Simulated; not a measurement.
**Charge state +1 of Cr_C in C (Fd-3m)**

How does the lattice of C (Fd-3m) respond to Cr_C at charge +1, and which states lie at the filling edge? The model is a cell of 128 host atoms with 1 C taken out and 1 Cr put in.

Main program and level: unnamed code; plane-wave PAW DFT, PBEsol; relaxation and single points of a defect supercell at fixed charge in a uniform background.

### 1. Starting point

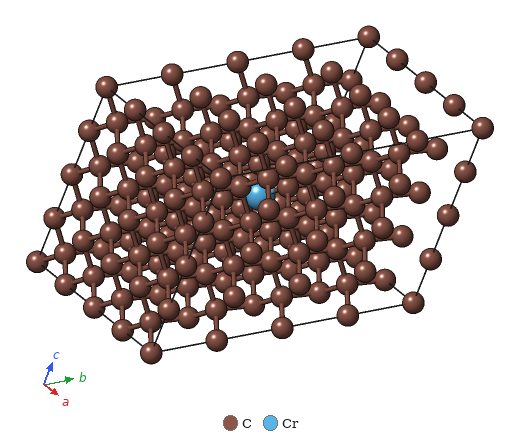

The starting structure, seen slightly off an axis (carbon brown, chromium blue). Bonds to atoms that aren't drawn are left out. Some periodic images of atoms are drawn too.

The cell holds 128 atoms: 127 C and 1 Cr. Its edges and angles: a = 10.052 Å, b = 10.052 Å, c = 10.052 Å, α = 60.0°, β = 60.0°, γ = 60.0°. It derives from C (space group Fd-3m). Nearest the centre at fractional (0.500, 0.500, 0.500): Cr85 at 0.00 Å, C86 at 1.54 Å, C54 at 1.54 Å, C78 at 1.54 Å, C84 at 1.54 Å, C53 at 2.51 Å, C55 at 2.51 Å, C83 at 2.51 Å. The cell carries charge +1.

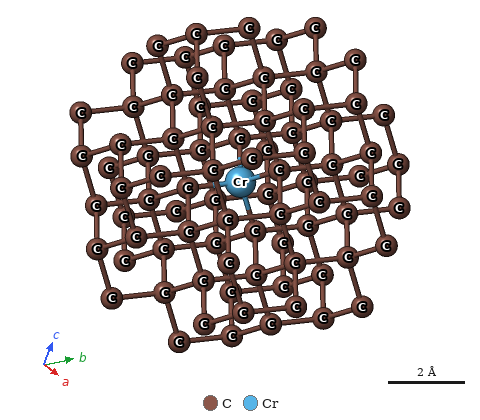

The atoms within 5 Å of the centre.

Screening for the image-charge correction: ε∞ = 5.87, ε0 = 5.87, from a response run on this crystal (DFPT, PBEsol) at that run's own cell.

The cell's shortest repeat is 10.1 Å.

The run is spin-polarised, with the moment locked to 1 μB.

### 2. Geometry, PBEsol

Each atom starts 0.05 Å or so off its site in a random direction: a symmetric start keeps its symmetry, and would miss off-centre moves and Jahn–Teller distortions. Forces are taken at one point at (¼, ¼, ¼). The cell holds 1 electron fewer than the neutral one, with a uniform background that keeps it neutral on the whole. The electron count is odd, so at least one spin is unpaired; this run locks the moment at 1 μB.

The input, qp1_M1.relax/input.yaml:

```yaml
crystal:
  lattice:
    - [0.0, 1.77688093, 1.77688093]
    - [1.77688093, 0.0, 1.77688093]
    - [1.77688093, 1.77688093, 0.0]
  atoms:
    - { symbol: C, position: [0.0, 0.0, 0.0] }
    - { symbol: C, position: [0.25, 0.25, 0.25] }
  supercell: [4, 4, 4]
  defects: [{ substitution: { at: 84, symbol: Cr } }]
total_charge: 1
basis:
  ecutwfc: 420
  xc_grid: 2
hamiltonian:
  xc: pbesol
  pseudopotentials: { kind: paw, paw: { folder: soft_1 }, xc_functional: pbe }
kpoints:
  mp_grid: { grid: [1, 1, 1], shift: [0.25, 0.25, 0.25] }
magnetization:
  spin_polarized: true
  initial_magnetization: 1
  spin_locking: { lock_magnetization: hard }
scf:
  occupations: { method: fixed }
  max_iter: 80
output:
  forces: true
  charged_corrections: { epsilon: 5.87, static_epsilon: 5.87 }
relax:
  f_tol: 0.02
  max_steps: 80
  random_displacement: { amplitude: 0.05, seed: 3789 }
checkpoint:
  write: "../qp1_M1.relax.run"
  compress: false
  write_wavefunctions: true
  write_every: 100000
```

Run with:

```bash
> dft run input.yaml --threads 4 --pin off --max-ram 7536MiB --backend cpu --events-out ev --progress --plain --runs-dir out
```

Numbers of over 12 decimals in the logs are rounded to 6 here.

Output:

```text
[... repeated set-up lines and file paths are left out, and long positions are rounded to six places ...]
Engine: dft, aarch64-unknown-linux-gnu
Pseudopotentials: kind: paw
Pseudopotential: C, paw, valence charge 4, recommended cutoff 420 eV (normal), soft_1/C.paw
Pseudopotential: Cr, paw, valence charge 14, recommended cutoff 420 eV (normal), soft_1/Cr.paw
Functional definition: PBEsol
  exchange = pbesol_x
  correlation = pbesol_c
Crystal: 128 atoms, lattice volume = 718.100 Å³
Basis set: ecut = 420 eV, 14163 PW (Γ), exchange–correlation on 144×144×144 points (8 copies of the dense FFT grid, shifted against one another)
Bands: 389, of which v1, the nominal top of the filled ones, is band 261 counted from 1 (260 counted from 0)
Symmetry: 1 space group operations
k-points: 1
Non-local potential: C, projectors of the file, l = 0: 2, l = 1: 2, l = 2: 1
Non-local potential: Cr, projectors of the file, l = 0: 3, l = 1: 2, l = 2: 3, l = 3: 1
PAW form: soft (Blöchl's): semilocal exchange-correlation on the pseudo side does not see the compensation charge
PAW frozen core: C, regenerated for the run's functional, and the local potential with it (the file was generated under x = pbe(κ = 0.804, μ = 0.219515), c = pbe(β = 0.066725))
PAW frozen core: Cr, regenerated for the run's functional, and the local potential with it (the file was generated under x = pbe(κ = 0.804, μ = 0.219515), c = pbe(β = 0.066725))
PAW one-centre angular grid: C, 110 points (default); XC on 64 Gauss nodes
PAW one-centre angular grid: Cr, 590 points (default); XC on 64 Gauss nodes
Initial density: superposition of atomic densities (chi_scale 0.1, normalization cell, long waves kept (reshape's long-wave potential 0.37 eV rms))
Starting moments: Σ|m| = 1 μB on 128 of 128 sites
Initial wavefunctions: pseudopotential atomic-orbital guess
Functional: x = pbesol(κ = 0.804, μ = 0.123457), c = pbesol(β = 0.046)
SCF iter   1: F=—  HF=-34718.151739 eV  |F-HF|=—  |Δ(HF+E_count)|=         —  Δρ=7.96e-2 (↑7.96e-2 ↓7.91e-2)  dr2=2.20e2  dr2_m=1.12e-2  M=1.000 μB ∫|m|=1.001 μB  β_m=0.30  ethr=3.10e-3  ⟨swp⟩=4.0  Hψ=2620  notcnv=0  defer=248
preconditioner: auto → Resta (q_TF=auto, 2.586 Å⁻¹)  ε∞=4.4  [insulator: Δε(μ)=0.140 eV  Ē_g=17.020 eV  n_scr=180 (ndim 8)  ℏωp=31.4 eV  f_vac=0.000  ε∞_Penn≈4.4]
spin=Collinear: Resta preconditioning applied to the charge; magnetization (m = ρ↑ − ρ↓) channel mixes plain (no charge-response kernel on spin).
SCF iter   2: F=—  HF=-34690.043102 eV  |F-HF|=—  |Δ(HF+E_count)|=    2.81e1  Δρ=6.17e-2 (↑5.68e-2 ↓6.17e-2)  dr2=7.36e1  dr2_m=3.27e-1  M=1.000 μB ∫|m|=1.024 μB  β_m=0.36  ethr=3.10e-3  ⟨swp⟩=4.0  Hψ=1336  notcnv=0  defer=252
SCF iter   3: F=—  HF=-34675.766182 eV  |F-HF|=—  |Δ(HF+E_count)|=    1.43e1  Δρ=4.12e-2 (↑4.12e-2 ↓3.75e-2)  dr2=4.76e1  dr2_m=2.12e-1  M=1.000 μB ∫|m|=1.040 μB  β_m=0.38  ethr=3.10e-3  ⟨swp⟩=3.0  Hψ=1331  notcnv=0  defer=252
SCF iter   4: F=—  HF=-34666.946690 eV  |F-HF|=—  |Δ(HF+E_count)|=    8.82e0  Δρ=1.64e-2 (↑1.53e-2 ↓1.64e-2)  dr2=9.26e0  dr2_m=9.44e-3  M=1.000 μB ∫|m|=1.125 μB  β_m=0.43  ethr=3.10e-3  ⟨swp⟩=3.0  Hψ=1600  notcnv=0  defer=248
SCF iter   5: F=—  HF=-34665.573105 eV  |F-HF|=—  |Δ(HF+E_count)|=    1.37e0  Δρ=8.46e-3 (↑7.66e-3 ↓8.46e-3)  dr2=2.85e0  dr2_m=3.24e-3  M=1.000 μB ∫|m|=1.136 μB  β_m=0.57  ethr=1.78e-3  ⟨swp⟩=3.0  Hψ=687  notcnv=0  defer=252
SCF iter   6: F=—  HF=-34665.247327 eV  |F-HF|=—  |Δ(HF+E_count)|=   3.26e-1  Δρ=1.31e-2 (↑1.31e-2 ↓1.90e-3)  dr2=1.38e0  dr2_m=3.42e-1  M=1.000 μB ∫|m|=2.286 μB  β_m=0.78  ethr=5.47e-4  ⟨swp⟩=2.5  Hψ=1320  notcnv=0  defer=253
SCF iter   7: F=—  HF=-34665.312760 eV  |F-HF|=—  |Δ(HF+E_count)|=   6.54e-2  Δρ=1.09e-2 (↑1.09e-2 ↓7.14e-4)  dr2=9.20e-1  dr2_m=2.04e-1  M=1.000 μB ∫|m|=2.228 μB  β_m=0.89  ethr=2.64e-4  ⟨swp⟩=2.5  Hψ=666  notcnv=0  defer=253
SCF iter   8: F=—  HF=-34665.335170 eV  |F-HF|=—  |Δ(HF+E_count)|=   2.24e-2  Δρ=1.10e-2 (↑1.10e-2 ↓4.66e-4)  dr2=1.56e0  dr2_m=2.03e-1  M=1.000 μB ∫|m|=2.497 μB  β_m=0.78  ethr=1.77e-4  ⟨swp⟩=2.5  Hψ=793  notcnv=0  defer=253
SCF iter   9: F=—  HF=-34665.321343 eV  |F-HF|=—  |Δ(HF+E_count)|=   1.38e-2  Δρ=7.69e-3 (↑7.69e-3 ↓5.47e-4)  dr2=5.77e-1  dr2_m=8.62e-2  M=1.000 μB ∫|m|=2.191 μB  β_m=0.56  ethr=1.77e-4  ⟨swp⟩=2.0  Hψ=532  notcnv=0  defer=253
SCF iter  10: F=—  HF=-34665.292194 eV  |F-HF|=—  |Δ(HF+E_count)|=   2.91e-2  Δρ=5.56e-3 (↑5.56e-3 ↓3.40e-4)  dr2=9.62e-2  dr2_m=4.62e-2  M=1.000 μB ∫|m|=1.792 μB  β_m=0.70  ethr=1.11e-4  ⟨swp⟩=3.0  Hψ=796  notcnv=0  defer=253
SCF iter  11: F=—  HF=-34665.286593 eV  |F-HF|=—  |Δ(HF+E_count)|=   5.60e-3  Δρ=7.60e-3 (↑7.60e-3 ↓5.83e-4)  dr2=7.45e-1  dr2_m=1.07e-1  M=1.000 μB ∫|m|=2.302 μB  β_m=0.21  ethr=1.85e-5  ⟨swp⟩=3.5  Hψ=1058  notcnv=0  defer=253  recentre
SCF iter  12: F=—  HF=-34665.283236 eV  |F-HF|=—  |Δ(HF+E_count)|=   3.36e-3  Δρ=4.37e-3 (↑4.37e-3 ↓4.70e-4)  dr2=1.56e-1  dr2_m=2.78e-2  M=1.000 μB ∫|m|=1.543 μB  β_m=0.75  ethr=1.85e-5  ⟨swp⟩=3.0  Hψ=1187  notcnv=0  defer=253
SCF iter  13: F=—  HF=-34665.279379 eV  |F-HF|=—  |Δ(HF+E_count)|=   3.86e-3  Δρ=6.31e-3 (↑6.31e-3 ↓1.80e-4)  dr2=1.09e-1  dr2_m=6.51e-2  M=1.000 μB ∫|m|=1.725 μB  β_m=0.63  ethr=1.85e-5  ⟨swp⟩=3.5  Hψ=1059  notcnv=0  defer=253
SCF iter  14: F=—  HF=-34665.274505 eV  |F-HF|=—  |Δ(HF+E_count)|=   4.87e-3  Δρ=1.43e-3 (↑1.43e-3 ↓1.12e-4)  dr2=2.15e-2  dr2_m=3.66e-3  M=1.000 μB ∫|m|=1.878 μB  β_m=0.55  ethr=1.85e-5  ⟨swp⟩=2.5  Hψ=1056  notcnv=0  defer=253
SCF iter  15: F=—  HF=-34665.274759 eV  |F-HF|=—  |Δ(HF+E_count)|=   2.54e-4  Δρ=1.48e-3 (↑1.48e-3 ↓6.16e-5)  dr2=2.29e-2  dr2_m=3.75e-3  M=1.000 μB ∫|m|=1.884 μB  β_m=0.59  ethr=4.12e-6  ⟨swp⟩=2.5  Hψ=793  notcnv=0  defer=253
SCF iter  16: F=—  HF=-34665.274039 eV  |F-HF|=—  |Δ(HF+E_count)|=   7.19e-4  Δρ=5.15e-4 (↑5.15e-4 ↓2.33e-5)  dr2=2.13e-3  dr2_m=4.35e-4  M=1.000 μB ∫|m|=1.818 μB  β_m=0.52  ethr=4.12e-6  ⟨swp⟩=2.5  Hψ=793  notcnv=0  defer=253
SCF iter  17: F=—  HF=-34665.273282 eV  |F-HF|=—  |Δ(HF+E_count)|=   7.57e-4  Δρ=1.89e-4 (↑1.89e-4 ↓1.63e-5)  dr2=1.03e-4  dr2_m=6.07e-5  M=1.000 μB ∫|m|=1.788 μB  β_m=0.76  ethr=4.10e-7  ⟨swp⟩=1.0  Hψ=786  notcnv=0  defer=250
SCF iter  18: F=—  HF=-34665.273291 eV  |F-HF|=—  |Δ(HF+E_count)|=   9.01e-6  Δρ=2.34e-4 (↑2.34e-4 ↓6.13e-6)  dr2=3.00e-4  dr2_m=9.16e-5  M=1.000 μB ∫|m|=1.799 μB  β_m=0.76  ethr=1.98e-8  ⟨swp⟩=2.0  Hψ=1050  notcnv=0  defer=253
SCF iter  19: F=—  HF=-34665.273281 eV  |F-HF|=—  |Δ(HF+E_count)|=   1.06e-5  Δρ=5.04e-5 (↑5.04e-5 ↓2.45e-6)  dr2=1.06e-5  dr2_m=4.44e-6  M=1.000 μB ∫|m|=1.791 μB  β_m=0.81  ethr=1.98e-8  ⟨swp⟩=2.0  Hψ=1045  notcnv=0  defer=251
[...]
relax step   4: F+E_penalty+E_count = -34678.28092558 eV  Δ(F+E_penalty+E_count) = +2.467e-2 eV  max|allowed force component| = 7.640e-1 eV/Å  Δτ_max = 0.0979 Å  (26 SCF iters, dr2 threshold 3.93e-6 eV, rejected (line search))
relax step   5: F+E_penalty+E_count = -34678.32826571 eV  Δ(F+E_penalty+E_count) = -2.267e-2 eV  max|allowed force component| = 9.229e-2 eV/Å  Δτ_max = 0.0487 Å  (21 SCF iters, accepted)
relax step   6: F+E_penalty+E_count = -34678.32590860 eV  Δ(F+E_penalty+E_count) = +2.357e-3 eV  max|allowed force component| = 1.703e-1 eV/Å  Δτ_max = 0.0464 Å  (17 SCF iters, dr2 threshold 5.32e-7 eV, rejected (line search))
relax step   7: F+E_penalty+E_count = -34678.33064330 eV  Δ(F+E_penalty+E_count) = -2.378e-3 eV  max|allowed force component| = 3.002e-2 eV/Å  Δτ_max = 0.0205 Å  (16 SCF iters, accepted)
relax step   8: F+E_penalty+E_count = -34678.33089674 eV  Δ(F+E_penalty+E_count) = -2.534e-4 eV  max|allowed force component| = 4.061e-2 eV/Å  Δτ_max = 0.0036 Å  (16 SCF iters, accepted)
relax step   9: F+E_penalty+E_count = -34678.33257451 eV  Δ(F+E_penalty+E_count) = -1.678e-3 eV  max|allowed force component| = 1.256e-1 eV/Å  Δτ_max = 0.0106 Å  (18 SCF iters, accepted)
relax step  10: F+E_penalty+E_count = -34678.32602035 eV  Δ(F+E_penalty+E_count) = +6.554e-3 eV  max|allowed force component| = 1.689e-1 eV/Å  Δτ_max = 0.0258 Å  (11 SCF iters, dr2 threshold 1.58e-5 eV, rejected (line search))
relax step  11: F+E_penalty+E_count = -34678.33464685 eV  Δ(F+E_penalty+E_count) = -2.072e-3 eV  max|allowed force component| = 5.640e-2 eV/Å  Δτ_max = 0.0085 Å  (16 SCF iters, accepted)
relax step  12: F+E_penalty+E_count = -34678.33469556 eV  Δ(F+E_penalty+E_count) = -4.872e-5 eV  max|allowed force component| = 7.107e-2 eV/Å  Δτ_max = 0.0045 Å  (10 SCF iters, dr2 threshold 6.41e-7 eV, accepted)
relax step  13: F+E_penalty+E_count = -34678.33524949 eV  Δ(F+E_penalty+E_count) = -5.539e-4 eV  max|allowed force component| = 1.564e-2 eV/Å  Δτ_max = 0.0030 Å  (8 SCF iters, dr2 threshold 1.02e-6 eV, accepted)
iter 1 solved again at ethr=2.30e-11 eV; its pass at ethr=3.10e-3 eV (dr2=1.20e-7 eV) is discarded
SCF iter   1: F=—  HF=-34678.335250 eV  |F-HF|=—  |Δ(HF+E_count)|=         —  Δρ=3.82e-6 (↑3.82e-6 ↓4.84e-7)  dr2=1.25e-7  dr2_m=2.55e-8  M=1.000 μB ∫|m|=1.640 μB  β_m=0.30  ethr=2.30e-11  ⟨swp⟩=1.0  Hψ=1740  notcnv=0  defer=248
SCF iter   2: F=—  HF=-34678.335250 eV  |F-HF|=—  |Δ(HF+E_count)|=   4.18e-8  Δρ=1.09e-5 (↑1.09e-5 ↓1.74e-6)  dr2=1.78e-6  dr2_m=1.50e-7  M=1.000 μB ∫|m|=1.639 μB  β_m=0.19  ethr=2.30e-11  ⟨swp⟩=2.5  Hψ=1052  notcnv=0  defer=248  recentre
iter 3 did not close the SCF: its close was put off for a magnetic moment that had not settled (scf_convergence_deferred on its scf_iter line)
SCF iter   3: F=-34678.335250 eV  HF=-34678.335250 eV  |F-HF|=1.54e-8  |Δ(HF+E_count)|=   4.47e-8  Δρ=1.59e-6 (↑1.59e-6 ↓4.52e-7)  dr2=1.89e-8  dr2_m=5.69e-9  M=1.000 μB ∫|m|=1.639 μB  β_m=0.20  ethr=1.92e-11  ⟨swp⟩=1.5  Hψ=1840  notcnv=0
SCF iter   4: F=-34678.335250 eV  HF=-34678.335250 eV  |F-HF|=9.46e-10  |Δ(HF+E_count)|=  1.16e-10  Δρ=7.81e-7 (↑7.81e-7 ↓4.10e-7)  dr2=2.34e-9  dr2_m=1.96e-9  M=1.000 μB ∫|m|=1.639 μB  ethr=3.63e-12  ⟨swp⟩=1.0  Hψ=1318  notcnv=0
SCF 14 converged in 4 iterations: F = -34678.335250 eV  dr2 = 2.34e-9
relax step  14: F+E_penalty+E_count = -34678.33524960 eV  Δ(F+E_penalty+E_count) = -1.053e-7 eV  max|allowed force component| = 1.563e-2 eV/Å  Δτ_max = 0.0000 Å  (4 SCF iters, accepted)
NSCF: frozen V_eff on 1 k-points
the band table was solved once a step of the walk had ended and its energy, with any forces and stress, was formed, with the checks that follow a solve (3615 applications of the Hamiltonian). They found nothing against the state; [...]
SCF converged after 4 iterations
Magnetization: 1.0000 μB (261.0000 up, 260.0000 down)
Absolute magnetization: 1.6416 μB (∫|ρ↑−ρ↓|, with the PAW one-centre terms)
Spin contamination: 0.1705 ħ² per cell (⟨S²⟩ above its minimum at these occupations)
Per-site moments (μB) at R_I (Å): [(-0.0010952, 0.634060), (-0.00091595, 0.633966), (-0.00112276, 0.633798), [... 125 left out ...]
Free energy (F): -34678.335250 eV
Harris-Foulkes:  -34678.335250 eV  (|F-HF|=9.46e-10)
Internal energy: -34678.335250 eV  (E = F + TS)
E sigma→0 (E₀):  -34678.335250 eV
Fermi energy:    13.512402 (↑ 13.512402, ↓ 13.488714) eV
--- Per-component energies (eV) ---
  E_band       = 2140.120188
  E_kinetic    = 11759.979201
  E_local      = -8685.283773  (includes V_loc(G=0)·N_el)
  E_nonlocal   = 2968.449661
  E_hartree    = 2490.707178
  E_xc         = -6140.338618
  E_vxc        = -7611.725557  (∫ρ·V_xc dr)
  E_paw        = -13400.448034  (= ΣΔE_a)
  E_vpaw       = -1272.715027  (= ΣTr[D̂ρ^β])
  E_aug_tail   = 0.003354  (compensation charges beyond the density's cutoff)
  E_ewald      = -23674.243980
  E_core_change = 2.839762  (= ΣΔE_core)
  E_smearing   = -0.000000  (= −TS)
  E_closure    = -0.000000  (closes the sum)
  E_deformation_potential = 22.095358  (in the stress; not in F)
  Σ components = -34678.335250   (vs F -34678.335250, Δ=0.00e0)
--- Forces (eV/Å), atoms counted from 1 ---
  atom   1  C      0.00004491     0.00038532    -0.00019536
  atom   2  C     -0.00112676    -0.00004276     0.00044500
  [... 50 atoms left out ...]
  atom  53  C      0.00409138    -0.00460798    -0.00563683
  atom  54  C     -0.01377583     0.00337946     0.00337001
  atom  55  C      0.00605094    -0.00171880    -0.00246441
  [... 5 atoms left out ...]
  atom  61  C      0.00333150    -0.00034313     0.00166314
  [... 16 atoms left out ...]
  atom  78  C     -0.00248120    -0.00135584    -0.01337788
  atom  79  C      0.00281904     0.00545611    -0.00362747
  [... 4 atoms left out ...]
  atom  84  C     -0.00040742    -0.01356366     0.00120505
  atom  85  Cr     0.00073672     0.01429586     0.01563178
  atom  86  C      0.00660544    -0.00839679    -0.00327545
  atom  87  C     -0.00013520     0.00492306    -0.00331512
  [... 41 atoms left out ...]
  max |Σ_I F_I| component: 1.80e-5 eV/Å
--- Charged-cell corrections in eV (Makov–Payne, q = +1.000 e, ε = 5.870) ---
  F (periodic)     = -34678.335250  (uncorrected; the corrections below are reported, never added to it)
  E_corr1          = +0.395605  (monopole, q²α_M/2εL)
  F Makov-Payne    = -34677.939645  (F + E_corr1; no measured alignment; for a localised charge, not one spread in a band: unchecked)
  no potential alignment in this run, which stands beside a crystal: run the host's input off dft write-host-input, and read the two finished runs by dft place-levels (neither reads a slab, a wire or a sheet, whose cell leaves a vacuum)
--- Band table (eV) ---
  k-point 0 ↑: bands = ["-57.7516", "-29.6203", "-29.4138", "-29.2048", [... 381 left out ...] "24.5681", "24.6049", "24.6053", "24.6981"]
  k-point 0 ↓: bands = ["-56.6029", "-28.8789", "-28.0854", "-27.9050", [... 381 left out ...] "24.5712", "24.6066", "24.6099", "24.6975"]
--- Relaxed structure (14 steps of the walk, 11 accepted, 0 SCFs on fresh bases) ---
  F+E_penalty+E_count = -34678.33524960 eV   max|allowed force component| = 1.563e-2 eV/Å
  atoms:
    - { symbol: C, position: [0.000182, -0.000564, 0.000229] }
    - { symbol: C, position: [0.062684, 0.061924, 0.062719] }
    [... 50 atoms left out ...]
    - { symbol: C, position: [0.247951, 0.499662, 0.500444] }
    - { symbol: C, position: [0.282761, 0.574385, 0.575168] }
    - { symbol: C, position: [0.245305, 0.500142, 0.755339] }
    [... 5 atoms left out ...]
    - { symbol: C, position: [0.245276, 0.754557, 0.500947] }
    [... 16 atoms left out ...]
    - { symbol: C, position: [0.574373, 0.280183, 0.573557] }
    - { symbol: C, position: [0.500262, 0.245685, 0.753893] }
    [... 4 atoms left out ...]
    - { symbol: C, position: [0.574367, 0.572740, 0.280981] }
    - { symbol: Cr, position: [0.497493, 0.495164, 0.495967] }
    - { symbol: C, position: [0.567019, 0.570408, 0.571227] }
    - { symbol: C, position: [0.499756, 0.499916, 0.753700] }
    [... 41 atoms left out ...]
```

It took 11 min on 4 threads of Arm Neoverse V1, shared host; peak memory 3.4 GiB.

Relaxation path:

| step | energy less that of the first step (eV) | largest force component (eV/Å) |
| --- | --- | --- |
| 1 | 0.0000 | 11.1202 |
| 2 | -10.2084 | 5.5044 |
| 3 | -13.0323 | 0.2508 |
| 4 | -13.0076 | 0.7640 |
| 5 | -13.0550 | 0.0923 |
| 6 | -13.0526 | 0.1703 |
| 7 | -13.0574 | 0.0300 |
| 8 | -13.0576 | 0.0406 |
| 9 | -13.0593 | 0.1256 |
| 10 | -13.0527 | 0.1689 |
| 11 | -13.0614 | 0.0564 |
| 12 | -13.0614 | 0.0711 |
| 13 | -13.0620 | 0.0156 |
| 14 | -13.0620 | 0.0156 |

Relaxation steps 4, 6, 10 were tried and not accepted.

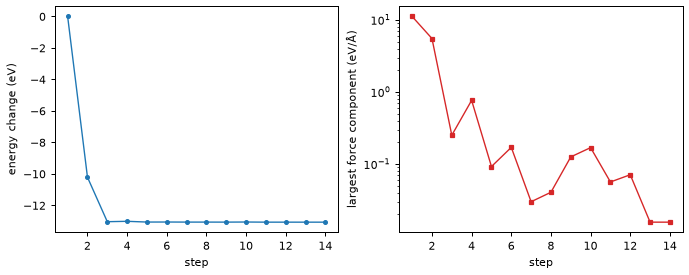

Energy and largest force along the relaxation.

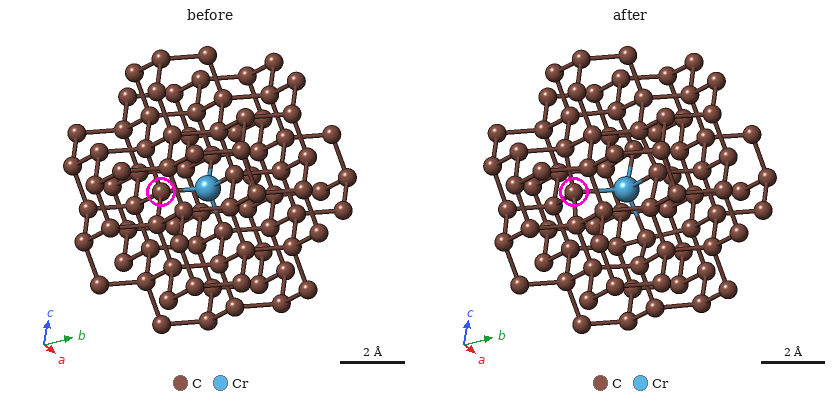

Before and after: the atoms that start within 5 Å of the centre. C78, which moves most, is ringed if it is among them.

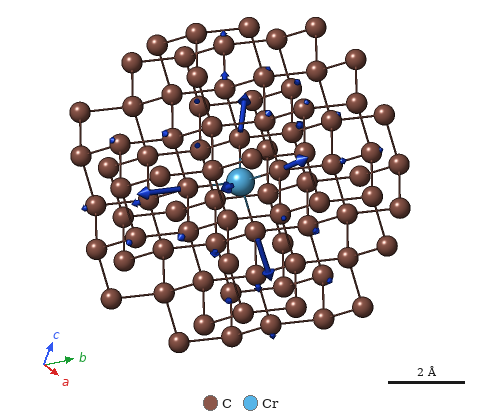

Displacements in the relaxation from the typed sites near the centre, exaggerated, the mean shift taken out; the longest in the cell stands for 0.26 Å.

The atoms that moved most (Å, from the sites as typed, ahead of the random displacement, the mean shift of all atoms taken out):

| atom | dx | dy | dz | length |
| --- | --- | --- | --- | --- |
| C78 | -0.148 | 0.161 | -0.142 | 0.261 |
| C84 | -0.149 | -0.142 | 0.160 | 0.261 |
| C54 | 0.177 | -0.124 | -0.124 | 0.249 |
| C86 | 0.121 | 0.092 | 0.092 | 0.177 |
| Cr85 | -0.060 | -0.049 | -0.049 | 0.092 |
| C61 | 0.042 | -0.029 | 0.002 | 0.051 |
| C55 | 0.042 | 0.002 | -0.029 | 0.051 |
| C83 | -0.038 | -0.029 | 0.012 | 0.049 |

The largest force component ends at 0.0156 eV/Å, within the tolerance of 0.02 eV/Å. The energy fell by 13.06 eV, counted from the randomly displaced start.

Neighbours of Cr85 at the end:

| atom | distance (Å) |
| --- | --- |
| C78 | 1.767 |
| C84 | 1.767 |
| C54 | 1.767 |
| C86 | 1.806 |
| C53 | 2.464 |
| C77 | 2.484 |
| C83 | 2.484 |
| C91 | 2.552 |
| C79 | 2.552 |
| C115 | 2.554 |
| C109 | 2.554 |
| C55 | 2.573 |
| C61 | 2.573 |
| C117 | 2.602 |

[end of part 1 of 2]

[Logs are printed without paths, hosts, clocks, repeated set-up lines and the standing remarks that a program may print on its own settings, such as how far it seeks lower states.]

[Hosts, paths, dates, database ids (printed as entryN), source tags and the programs' standing remarks are cut or masked in the printed files.]

[A defect's name tells the site on which it was built; relaxed atoms can leave that site.]

[For some hosts the program warned that the k-mesh of the response run may be too coarse for force constants and the static dielectric constant; such warnings are not shown here.]
